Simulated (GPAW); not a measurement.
# The band structure of ZnCl₂

A single layer of ZnCl₂ with a square cell, 2.7 Å from its lowest to its highest nuclei; a = 3.700 Å in the plane. These bands were computed with LDA in GPAW (a plane-wave cutoff of 600 eV). Dots are the computed points. Zero is the top of the valence band.

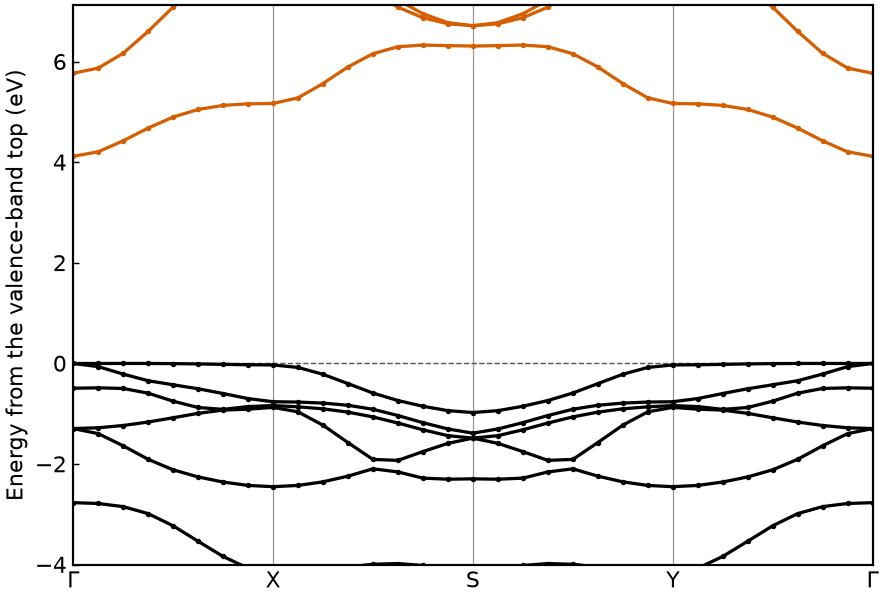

Both band edges lie at Γ on this path. The smallest gap on the path, 4.12 eV, is a vertical one to within 0.01 eV. The uppermost set of filled bands, five in number, spans 2.5 eV on these lines. Gaps from LDA tend to fall short of measured ones, often by a third or more.

Measured cost of this study's runs, whether or not they are used above (GPAW, LDA, ZnCl2, 3 atoms, cutoff 600 eV), all on 4 MPI ranks of Arm Neoverse V1, shared host:

| run | k-mesh | wall time |
| --- | --- | --- |
| SCF | 10×10×1 | 19 s |
| bands | – | 37 s |

Each time is that of one step. Some steps read the files of earlier runs, which need not all be listed here.
